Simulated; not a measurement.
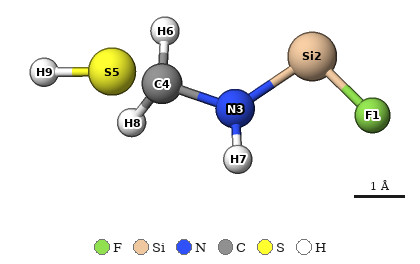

Fig. 1: The input geometry (ball-and-stick view, seen at a tilt; atoms are numbered from 1 in the order of the input). Sticks are drawn by distance; a stretched bond gets none, so the picture shows separate pieces. Bond lengths as drawn: C–H 1.22 Å, C–N 1.60 Å, F–Si 1.82 Å, H–N 1.13 Å, H–S 1.50 Å and N–Si 1.92 Å.

CH4FNSSi (charge −1): single-point calculation

- system: CH4FNSSi, charge −1, multiplicity 2
- method: UKS wB97X/6-31++G**

The geometry was changed on purpose from one at this level: PBE0-D4/def2-TZVP. Figures and captions count atoms from 1; the log counts them from 0 in places.

**Log**
```
Functional definition: wB97X
  name "wB97X"
  cite "Chai & Head-Gordon, J. Chem. Phys. 128, 084106 (2008) doi:10.1063/1.2834918"
  cite "Becke, J. Chem. Phys. 107, 8554 (1997) doi:10.1063/1.475007"
  parameter omega = 0.3/bohr
  parameter cx = 0.157706
  parameter cx1 = 0.726479
  parameter cx2 = 1.04760
  parameter cx3 = -5.70635
  parameter cx4 = 13.2794
  parameter css1 = -4.33879
  parameter css2 = 18.2308
  parameter css3 = -31.7430
  parameter css4 = 17.2901
  parameter cos1 = 2.37031
  parameter cos2 = -11.3995
  parameter cos3 = 6.58405
  parameter cos4 = -3.78132
  # The coefficients of nought are those of the uniform gas.
  exchange = spin_sum(e_x_unif_sr(omega)*poly(b97_u_x, 1 - cx, cx1, cx2, cx3, cx4)) + cx*exact_x_sr(omega)
      + exact_x_lr(omega)
  correlation = spin_sum(e_c_pw_same_spin*poly(b97_u_same, 1, css1, css2, css3, css4))
      + integral(e_c_pw_opposite_spin*poly(b97_u_opposite, 1, cos1, cos2, cos3, cos4))
1108 factors; integrals over basis functions are off by at most 9.5e-4 eV
317 factors; integrals over basis functions are off by at most 2.4e-5 eV
mean field evaluation 1: about -24016.5189 eV, gradient 2.0e1 eV
mean field evaluation 2: about -24016.5016 eV, gradient 2.3e1 eV
mean field evaluation 4: about -24018.9462 eV, gradient 1.6e0 eV
mean field evaluation 8: about -24019.3386 eV, gradient 6.7e-1 eV
mean field evaluation 16: about -24019.3986 eV, gradient 7.7e-2 eV
mean field evaluation 32: about -24019.3988 eV, gradient 5.2e-5 eV
mean field -24019.39878455 eV, -882.6966243988 hartree, gradient 5.2e-5 eV, S^2 0.757678; 2 other end points of the search recorded, 0 dependent functions left out
the calculation of the forces begins
reference -24019.39873664 eV, -882.6966226384 hartree; 29, 28 occupied and 98, 99 virtual orbitals, 1108 factors
Total energy: -24019.39873664 eV, -882.6966226384 hartree
Atom 0 at     2.035337     0.106349    -2.999665 Å, force    -0.972754     0.491483     0.946235 eV/Å
Atom 1 at     0.826262     1.090703    -2.070417 Å, force     0.480401    -0.910431    -0.026713 eV/Å
Atom 2 at     0.364349    -0.224131    -0.752276 Å, force    -1.117033    -1.959569     2.760870 eV/Å
Atom 3 at    -0.676985     0.031933     0.438559 Å, force     0.660415    -0.367684    -2.436199 eV/Å
Atom 4 at     0.321409     0.078043     2.229674 Å, force    -3.488867    -0.497451    -0.292378 eV/Å
Atom 5 at    -1.233179     1.106544     0.254288 Å, force     1.685800    -2.759767     0.525578 eV/Å
Atom 6 at     0.869286    -1.239416    -0.721020 Å, force    -1.859434     3.383638     0.126028 eV/Å
Atom 7 at    -1.529422    -0.842776     0.495135 Å, force     2.331104     2.157352     0.080205 eV/Å
Atom 8 at    -0.877938    -0.159104     3.106572 Å, force     2.280368     0.462431    -1.683626 eV/Å
Dipole moment:    -0.710379    -0.570370     1.267900 e Å
```

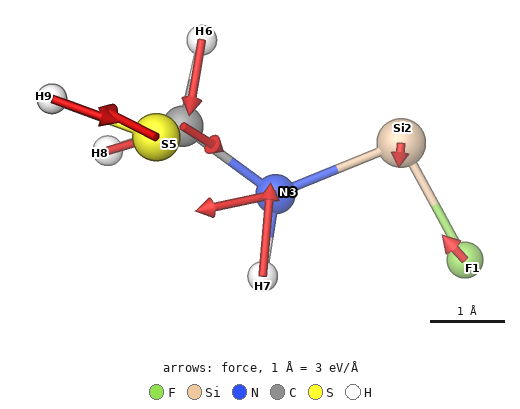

Fig. 2: Forces on the atoms as red arrows (ball-and-stick view, seen at a tilt; atoms are numbered from 1 in the order of the input). The largest act on H7 (3.86 eV/Å); N3 (3.57 eV/Å); S5 (3.54 eV/Å); H6 (3.28 eV/Å), among others. The geometry is not a stationary point of this energy.

The run was set up as follows.

**Input**
```yaml
crystal:
  periodic: [false, false, false]
  atoms:
    - {symbol: F, position_ang: [2.035337, 0.106349, -2.999665]}
    - {symbol: Si, position_ang: [0.826262, 1.090703, -2.070417]}
    - {symbol: N, position_ang: [0.364349, -0.224131, -0.752276]}
    - {symbol: C, position_ang: [-0.676985, 0.031933, 0.438559]}
    - {symbol: S, position_ang: [0.321409, 0.078043, 2.229674]}
    - {symbol: H, position_ang: [-1.233179, 1.106544, 0.254288]}
    - {symbol: H, position_ang: [0.869286, -1.239416, -0.721020]}
    - {symbol: H, position_ang: [-1.529422, -0.842776, 0.495135]}
    - {symbol: H, position_ang: [-0.877938, -0.159104, 3.106572]}
basis:
  gaussian: {orbitals: "6-31++G**"}
total_charge: -1
magnetization: {spin_polarized: true, initial_magnetization: 1}
hamiltonian: {xc: {name: wB97X}}
output: {forces: true}
```

Run as:
```bash
dft run in.yaml --threads 4 --pin off --events-out ev --progress --plain --max-ram 10444MiB
```

**Key numbers**

- outcome: converged
- total energy: −24019.3987 eV
- ⟨S²⟩: 0.758
- SCF solution under orbital rotations: stable
- largest force (length of the vector): 3.863 eV/Å
- hardware: 4 threads of Intel Xeon @ 2.80GHz, 23 GiB of memory available, shared host
- wall time: 8 s (CPU time 30 s)
- peak memory: 0.58 GiB
